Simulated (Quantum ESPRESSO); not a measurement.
# SrMn2P2: non-collinear starts, part 2 of 2

The moments of SrMn2P2 start in several directions and relax. Which textures last, and at what energy?

Quantum ESPRESSO 7.5; LDA; plane waves with GBRV 1.5 LDA potentials, no spin-orbit coupling.

So far, absolute magnetization (μB): step 2 (start 1: collinear parallel) 4.15; step 3 (start 2: collinear alternating) 5.10; step 4 (start 3: random 1) 5.10.

## Step 5: Start 4: two sublattices 150 degrees apart

File pw.in:

```
&CONTROL
  calculation = 'scf'
  prefix = 'pwscf'
  outdir = './tmp'
  pseudo_dir = './pseudo'
  disk_io = 'nowf'
/
&SYSTEM
  ibrav = 0
  celldm(1) = 8
  nat = 5
  ntyp = 4
  ecutwfc = 34
  ecutrho = 238
  nbnd = 68
  occupations = 'smearing'
  smearing = 'fd'
  degauss = 0.00734986
  noncolin = .true.
  starting_magnetization(1) = 0
  starting_magnetization(2) = 0.2333
  angle1(2) = 90
  angle2(2) = 0
  starting_magnetization(3) = 0.2333
  angle1(3) = 90
  angle2(3) = 150
  starting_magnetization(4) = 0
/
&ELECTRONS
  conv_thr = 1d-08
  electron_maxstep = 150
  mixing_beta = 0.3
/
ATOMIC_SPECIES
Sr     87.6200 sr_lda_v1.uspp.F.UPF
Mn1    54.9380 mn_lda_v1.5.uspp.F.UPF
Mn2    54.9380 mn_lda_v1.5.uspp.F.UPF
P      30.9738 p_lda_v1.5.uspp.F.UPF
CELL_PARAMETERS alat
   0.9098384949881    0.0000000000000    0.0000000000000
  -0.4549192474941    0.7879432500050    0.0000000000000
   0.0000000000000    0.0000000000000    1.6832137829217
ATOMIC_POSITIONS crystal
Sr      0.0000000000    0.0000000000    0.0000000000
Mn1     0.6666666700    0.3333333300    0.3877740000
Mn2     0.3333333300    0.6666666700    0.6122260000
P       0.6666666700    0.3333333300    0.7059410000
P       0.3333333300    0.6666666700    0.2940590000
K_POINTS automatic
5 5 3 0 0 0
```

Launch:

```console
$ OMP_NUM_THREADS=1 mpirun -n 4 pw.x -nk 4 -in pw.in > pw.out
```

What it wrote:

```text
     [... lines left out ...]
Program PWSCF v.7.5 starts
     [... lines left out ...]
     number of atoms/cell      =            5
     [... lines left out ...]
     number of electrons       =        50.00
     number of Kohn-Sham states=           68
     kinetic-energy cutoff     =      34.0000  Ry
     charge density cutoff     =     238.0000  Ry
     scf convergence threshold =      1.0E-08
     [... lines left out ...]
     Noncollinear calculation without spin-orbit
     [... lines left out ...]
     No symmetry found
     [... lines left out ...]
     number of k points=    75  Fermi-Dirac smearing, width (Ry)=  0.0073
     [... lines left out ...]
     iteration # 28     ecut=    34.00 Ry     beta= 0.30
     [... lines left out ...]
     atom number    1 relative position :    0.0000   0.0000   0.0000
     [... lines left out ...]
     magnetization :         -0.000001   -0.000000    0.000000
     [... lines left out ...]
     atom number    2 relative position :    0.4549   0.2626   0.6527
     [... lines left out ...]
     magnetization :          2.096728   -0.561334   -0.000001
     [... lines left out ...]
     atom number    3 relative position :   -0.0000   0.5253   1.0305
     [... lines left out ...]
     magnetization :         -2.096488    0.561972    0.000002
     [... lines left out ...]
     atom number    4 relative position :    0.4549   0.2626   1.1882
     [... lines left out ...]
     magnetization :          0.020792   -0.005582   -0.000000
     [... lines left out ...]
     atom number    5 relative position :   -0.0000   0.5253   0.4950
     [... lines left out ...]
     magnetization :         -0.020797    0.005559    0.000000
     [... lines left out ...]
     the Fermi energy is    10.6450 ev
!    total energy              =    -523.95071599 Ry
     estimated scf accuracy    <          7.6E-09 Ry
     smearing contrib. (-TS)   =      -0.01017685 Ry
     [... lines left out ...]
     total magnetization       =     0.00     0.00     0.00 Bohr mag/cell
     absolute magnetization    =     5.10 Bohr mag/cell
     convergence has been achieved in  28 iterations
```

Run time: 5.7 min. Hardware: 4 MPI ranks of Intel Xeon 6975P-C (Granite Rapids), shared host; peak memory 0.84 GiB.

Spin moment in the atom's sphere by atom:

```
atom  x (μB)  y (μB)  z (μB)  size
 Sr1    0.00    0.00    0.00  0.00
 Mn2    2.10   -0.56    0.00  2.17
 Mn3   -2.10    0.56    0.00  2.17
  P4    0.02   -0.01    0.00  0.02
  P5   -0.02    0.01    0.00  0.02
```

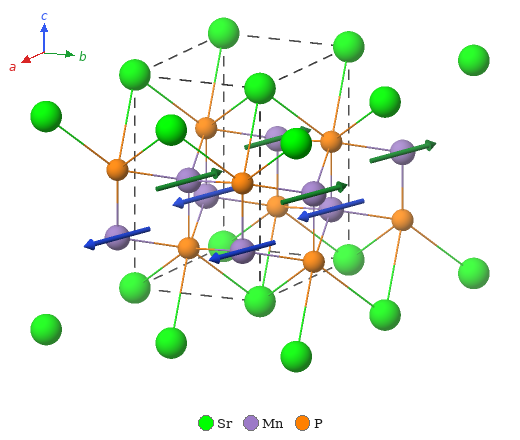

Spin moment in the atom's sphere as arrows, the longest 2.17 μB. The two directions have two colours. Bonds to atoms that aren't drawn are left out. 2×2×1 cells are drawn. Some periodic images of atoms are drawn too.

Read from the output:

| Quantity | Value |
| --- | --- |
| smearing term TS | 0.1385 eV |
| magnetization | 0, 0.001, 0 μB |
| absolute magnetization | 5.098 μB |
| final state | antiferromagnetic |

## Step 6: A faulty input

One input was spoiled on purpose, to see how the program answers.

File pw.in:

```
&CONTROL
  calculation = 'scf'
  prefix = 'pwscf'
  outdir = './tmp'
  pseudo_dir = './pseudo'
  disk_io = 'nowf'
/
&SYSTEM
  ibrav = 0
  nat = 5
  ntyp = 3
  ecutwfc = 34
  ecutrho = 238
  nbnd = 38
  occupations = 'smearing'
  smearing = 'fd'
  degauss = 0.00734986
  nspin = 2
  starting_magnetization(1) = 0
  starting_magnetization(2) = 0.2333
  starting_magnetization(3) = 0
/
&ELECTRONS
  conv_thr = 1d-08
  electron_maxstep = 60
  mixing_beta = 1.5
  mixing_ndim = 1
/
ATOMIC_SPECIES
Sr     87.6200 sr_lda_v1.uspp.F.UPF
Mn     54.9380 mn_lda_v1.5.uspp.F.UPF
P      30.9738 p_lda_v1.5.uspp.F.UPF
CELL_PARAMETERS angstrom
   3.8517263772    0.0000000000    0.0000000000
  -1.9258631886    3.3356928911    0.0000000000
   0.0000000000    0.0000000000    7.1257470000
ATOMIC_POSITIONS crystal
Sr      0.0000000000    0.0000000000    0.0000000000
Mn      0.6666666700    0.3333333300    0.3877740000
Mn      0.3333333300    0.6666666700    0.6122260000
P       0.6666666700    0.3333333300    0.7059410000
P       0.3333333300    0.6666666700    0.2940590000
K_POINTS automatic
5 5 3 0 0 0
```

What it wrote:

```text
     [... lines left out ...]
Program PWSCF v.7.5 starts
     [... lines left out ...]
     number of atoms/cell      =            5
     [... lines left out ...]
     number of electrons       =        50.00
     number of Kohn-Sham states=           38
     kinetic-energy cutoff     =      34.0000  Ry
     charge density cutoff     =     238.0000  Ry
     scf convergence threshold =      1.0E-08
     [... lines left out ...]
     12 Sym. Ops., with inversion, found
     [... lines left out ...]
     number of k points=    12  Fermi-Dirac smearing, width (Ry)=  0.0073
     [... lines left out ...]
     iteration # 38     ecut=    34.00 Ry     beta= 1.50
     [... lines left out ...]
[key lines of the parts left out:]
total energy              =    -327.66427649 Ry
total magnetization       =     0.07 Bohr mag/cell
```

Elapsed: 4 min, on 4 MPI ranks; peak memory 0.45 GiB.

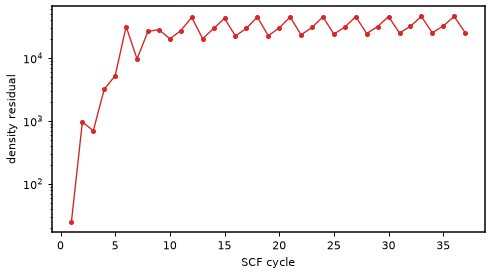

Residual by cycle in this run.

The run was cut off at its time limit.

After 37 cycles the residual stands at 25705.

The fault put into the input: mixing far too strong.

## Step 7: The textures together

Textures, by row:

| start | final state | energy over the lowest (meV a seeded atom) | smallest moment (μB) | largest moment (μB) | net moment (μB a cell) | angles to the first moment (degrees) |
| --- | --- | --- | --- | --- | --- | --- |
| collinear parallel | ferromagnetic | 14.31 | 1.773 | 1.773 | 3.734 | 0 |
| collinear alternating | antiferromagnetic | 0 | 2.171 | 2.171 | 0 | 180 |
| random 1 | antiferromagnetic | 0 | 2.171 | 2.171 | 0.002173 | 180 |
| two sublattices 150 degrees apart | antiferromagnetic | 0 | 2.171 | 2.171 | 7.05e-4 | 180 |

## Step 8: Results

```yaml
lowest_start: collinear alternating, random 1 and two sublattices 150 degrees apart
its_final_state: antiferromagnetic
its_moments: 2.17 μB
its_net_moment: 0 μB a cell
```

No finished start ends non-collinear. The mesh is coarse, so differences of some ten meV can be noise where moments are itinerant. Without spin–orbit coupling only the angles between moments matter. The cell holds only so many moments, so longer spirals cannot form in it. Energies are free energies at an electronic temperature of 1160 K, which lowers moments and differences where the moments are itinerant. The cutoff lies under the 40 Ry that these files are usually run at.

[Logs and program files are shortened in this print: banners, set-up blocks, solver, clock and traceback lines can be left out without a mark of their own.]

[Logs are printed without paths, hosts, clocks, repeated set-up lines and the standing remarks that a program may print on its own settings, such as how far it seeks lower states.]

[Hosts, paths, dates, database ids (printed as entryN), source tags and the programs' standing remarks are cut or masked in the printed files.]

[Where a cell is said to come from a database of computed structures, the database is the Materials Project.]
